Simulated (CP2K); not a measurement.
# r2SCAN/TZV2P-MOLOPT-SCAN-GTH (core potential) run of HBr (SMILES Br)

What is the vertical singlet–triplet gap of HBr at r2SCAN/TZV2P-MOLOPT-SCAN-GTH (core potential)? 

The results are computed with CP2K 2026.2.

3 further runs of the same task are left out: 2 that didn't finish, 1 set aside as unsound or not needed.

**Experimental background.**

NIST CCCBDB quotes, for the gas: dipole moment 0.83 D.

The runs below are set against these values where they give the same quantity.

## Step 1: The molecule

The species is HBr (2 atoms), meant as a singlet with charge 0. SMILES: `Br`. Geometry: relaxed at PBE0-D4/def2-TZVP.

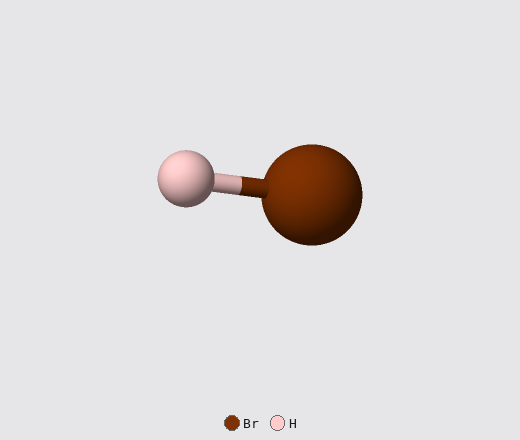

Viewed from a chosen angle; bromine brown, hydrogen pink.

## Step 2: A single-point energy at r2SCAN/TZV2P-MOLOPT-SCAN-GTH (core potential)

The input, calc.inp:

```
&FORCE_EVAL
  METHOD Quickstep
  &DFT
    BASIS_SET_FILE_NAME BASIS_MOLOPT_UZH
    POTENTIAL_FILE_NAME POTENTIAL_UZH
    &QS
      METHOD GPW
      EPS_DEFAULT 1.0E-10
    &END QS
    &MGRID
      CUTOFF 550
      REL_CUTOFF 50
      NGRIDS 4
    &END MGRID
    &POISSON
      PERIODIC NONE
      POISSON_SOLVER MULTIPOLE
    &END POISSON
    &SCF
      SCF_GUESS ATOMIC
      EPS_SCF 1.0E-06
      MAX_SCF 80
      ADDED_MOS 3
      &DIAGONALIZATION
        ALGORITHM STANDARD
      &END DIAGONALIZATION
      &MIXING
        METHOD BROYDEN_MIXING
        ALPHA 0.2
        NBUFFER 4
      &END MIXING
    &END SCF
    &XC
      &XC_FUNCTIONAL
        &MGGA_X_R2SCAN
        &END MGGA_X_R2SCAN
        &MGGA_C_R2SCAN
        &END MGGA_C_R2SCAN
      &END XC_FUNCTIONAL
    &END XC
    &PRINT
      &MOMENTS
        PERIODIC F
        REFERENCE COM
        MAX_MOMENT 1
      &END MOMENTS
      &MO ON
        ENERGIES T
        OCCUPATION_NUMBERS T
        NDIGITS 6
        &EACH
          QS_SCF 0
        &END EACH
        ADD_LAST NUMERIC
      &END MO
      &HIRSHFELD OFF
      &END HIRSHFELD
    &END PRINT
  &END DFT
  &SUBSYS
    &CELL
      ABC 8.2 7.4 7.6
      PERIODIC NONE
    &END CELL
    &COORD
      UNIT bohr
      Br    -1.1399206     0.4118847    -0.5764610
      H      1.1399206    -0.4118847     0.5764610
    &END COORD
    &TOPOLOGY
      &CENTER_COORDINATES
      &END CENTER_COORDINATES
    &END TOPOLOGY
    &KIND Br
      BASIS_SET TZV2P-MOLOPT-SCAN-GTH-q7
      POTENTIAL GTH-SCAN-q7
    &END KIND
    &KIND H
      BASIS_SET TZV2P-MOLOPT-SCAN-GTH-q1
      POTENTIAL GTH-SCAN-q1
    &END KIND
  &END SUBSYS
&END FORCE_EVAL

&GLOBAL
  PROJECT calc
  RUN_TYPE ENERGY
  PRINT_LEVEL MEDIUM
&END GLOBAL
```

The run is started by

```bash
$ OMP_NUM_THREADS=1 cp2k.psmp calc.inp > calc.out
```

The program printed:

```text
CP2K| version string:                                       CP2K version 2026.2
[...]
 GLOBAL| Method name                                                        CP2K
[...]
 GLOBAL| Run type                                                         ENERGY
[...]
 DFT| Spin restricted Kohn-Sham (RKS) calculation                            RKS
 DFT| Multiplicity                                                             1
[...]
 DFT| Charge                                                                   0
[...]
 FUNCTIONAL| MGGA_X_R2SCAN:
[...]
 FUNCTIONAL| MGGA_C_R2SCAN:
[...]
 QS| Method:                                                                 GPW
[...]
 QS| Density cutoff [a.u.]:                                                275.0
[...]
 QS| Relative density cutoff [a.u.]:                                        25.0
[...]
                             - Atoms:                                          2
[...]
                             - Spherical basis functions:                     43
[...]
 Number of electrons:                                                          8
[...]
     1 NoMix/Diag. 0.20E+00    1.2     1.03679489       -13.9927834459 -1.40E+01
[...]
    26 Broy./Diag. 0.20E+00    1.4     0.00000065       -14.0602788243  9.21E-07
  *** SCF run converged in    26 steps ***
[...]
  Overlap energy of the core charge distribution:               0.00000122503928
  Self energy of the core charge distribution:                -29.41080655089644
  Core Hamiltonian energy:                                      6.70419350289927
  Hartree energy:                                              11.59857592819085
  Exchange-correlation energy:                                 -2.95224292955935
  Total energy:                                               -14.06027882432639
[...]
                     Mulliken Population Analysis
 #  Atom  Element  Kind  Atomic population                           Net charge
       1     Br       1          7.096381                             -0.096381
       2     H        2          0.903619                              0.096381
 # Total charge                              8.000000                 -0.000000
[...]
  Dipole moment [Debye]
    X=  0.7317671E+00 Y= -0.2665062E+00 Z=  0.3720958E+00  Total=      0.8631129
 ENERGY| Total FORCE_EVAL ( QS ) energy [hartree]            -14.060278824326385
[...]
```

Run time: 36 s. Hardware: 1 thread of Arm Neoverse V1, shared host; peak memory 0.93 GiB.

## Step 3: The triplet

The input, gas.inp:

```
&GLOBAL
  PROJECT gas
  RUN_TYPE ENERGY
  PRINT_LEVEL MEDIUM
&END GLOBAL

&FORCE_EVAL
  METHOD QUICKSTEP
  &DFT
    BASIS_SET_FILE_NAME BASIS_MOLOPT_UZH
    POTENTIAL_FILE_NAME POTENTIAL_UZH
    CHARGE 0
    MULTIPLICITY 3
    LSD T
    &QS
      METHOD GPW
      EPS_DEFAULT 1.0E-10
    &END QS
    # real-space grids
    &MGRID
      CUTOFF 550
      REL_CUTOFF 50
      NGRIDS 4
    &END MGRID
    &POISSON
      PERIODIC NONE
      POISSON_SOLVER MULTIPOLE
    &END POISSON
    # self-consistent field
    &SCF
      SCF_GUESS ATOMIC
      EPS_SCF 1.0E-06
      MAX_SCF 40
      &OT ON
        MINIMIZER CG
        PRECONDITIONER FULL_SINGLE_INVERSE
        LINESEARCH 3PNT
      &END OT
      &OUTER_SCF
        EPS_SCF 1.0E-06
        MAX_SCF 10
      &END OUTER_SCF
    &END SCF
    &XC
      &XC_FUNCTIONAL
        &MGGA_X_R2SCAN
        &END MGGA_X_R2SCAN
        &MGGA_C_R2SCAN
        &END MGGA_C_R2SCAN
      &END XC_FUNCTIONAL
    &END XC
    &PRINT
      &MOMENTS
        PERIODIC F
        REFERENCE COM
        MAX_MOMENT 1
      &END MOMENTS
      &MO_CUBES
        NLUMO 1
        NHOMO -1
        WRITE_CUBE F
      &END MO_CUBES
      &HIRSHFELD OFF
      &END HIRSHFELD
    &END PRINT
  &END DFT
  &SUBSYS
    &CELL
      ABC [angstrom] 8.2 7.4 7.6
      PERIODIC NONE
    &END CELL
    &COORD
      Br    -0.603220     0.217960    -0.305050
      H      0.603220    -0.217960     0.305050
    &END COORD
    &TOPOLOGY
      &CENTER_COORDINATES
      &END CENTER_COORDINATES
    &END TOPOLOGY
    &KIND Br
      BASIS_SET TZV2P-MOLOPT-SCAN-GTH-q7
      POTENTIAL GTH-SCAN-q7
    &END KIND
    &KIND H
      BASIS_SET TZV2P-MOLOPT-SCAN-GTH-q1
      POTENTIAL GTH-SCAN-q1
    &END KIND
  &END SUBSYS
&END FORCE_EVAL
```

The run is started by

```bash
$ OMP_NUM_THREADS=1 cp2k.psmp -i gas.inp > gas.out 2>&1
```

The program printed:

```text
CP2K| version string:                                       CP2K version 2026.2
[...]
 GLOBAL| Method name                                                        CP2K
[...]
 GLOBAL| Run type                                                         ENERGY
[...]
 DFT| Spin unrestricted (spin-polarized) Kohn-Sham calculation               UKS
 DFT| Multiplicity                                                             3
[...]
 DFT| Charge                                                                   0
[...]
 FUNCTIONAL| MGGA_X_R2SCAN:
[...]
 FUNCTIONAL| MGGA_C_R2SCAN:
[...]
 QS| Method:                                                                 GPW
[...]
 QS| Density cutoff [a.u.]:                                                275.0
[...]
 QS| Relative density cutoff [a.u.]:                                        25.0
[...]
                             - Atoms:                                          2
[...]
                             - Spherical basis functions:                     43
[...]
 Number of electrons:                                                          5
[...]
     1 OT CG       0.64E-01    2.4     0.12102260       -13.1662928270 -1.32E+01
[...]
    13 OT CG       0.27E+00    2.7     0.00000088       -13.8265244034 -2.68E-10
  *** SCF run converged in    13 steps ***
[...]
  Overlap energy of the core charge distribution:               0.00000122503973
  Self energy of the core charge distribution:                -29.41080655089644
  Core Hamiltonian energy:                                      6.94360473271439
  Hartree energy:                                              11.61268965065163
  Exchange-correlation energy:                                 -2.97201346087750
  Total energy:                                               -13.82652440336819
[...]
                     Mulliken Population Analysis
 #  Atom  Element  Kind  Atomic population (alpha,beta) Net charge  Spin moment
       1     Br       1         3.995659     2.699922     0.304419     1.295737
       2     H        2         1.004341     0.300078    -0.304419     0.704263
 # Total charge and spin        5.000000     3.000000    -0.000000     2.000000
[...]
  Dipole moment [Debye]
    X= -0.1125397E+01 Y=  0.4075597E+00 Z= -0.5701290E+00  Total=      1.3257718
[...]
 HOMO - LUMO gap [eV] :    1.309864
 ENERGY| Total FORCE_EVAL ( QS ) energy [hartree]            -13.826524403368190
[...]
```

Wall time 16 min (1 thread of Arm Neoverse V1, shared host); peak memory 0.86 GiB.

## Step 4: Results

At r2SCAN/TZV2P-MOLOPT-SCAN-GTH (core potential):

| quantity | value |
| --- | --- |
| singlet: total energy | -14.06028 Eh |
| singlet: dipole moment | 0.86 D |
| singlet: HOMO energy | -7.66 eV |
| singlet: LUMO energy | -0.48 eV |
| singlet: HOMO–LUMO gap | 7.18 eV |
| triplet: total energy | -13.82652 Eh |
| triplet: dipole moment | 1.33 D |
| triplet: HOMO energy (highest over α and β) | -1.62 eV |
| triplet: ⟨S²⟩ | 2.006 |
| vertical energy of the triplet above the singlet | 6.361 eV |

**Reading.** At this shape the triplet lies 6.36 eV (147 kcal/mol) above the singlet. At r2SCAN/TZV2P-MOLOPT-SCAN-GTH: The measured dipole moment is 0.83 D (NIST CCCBDB); the computed value is 0.03 D (4 %) too high.
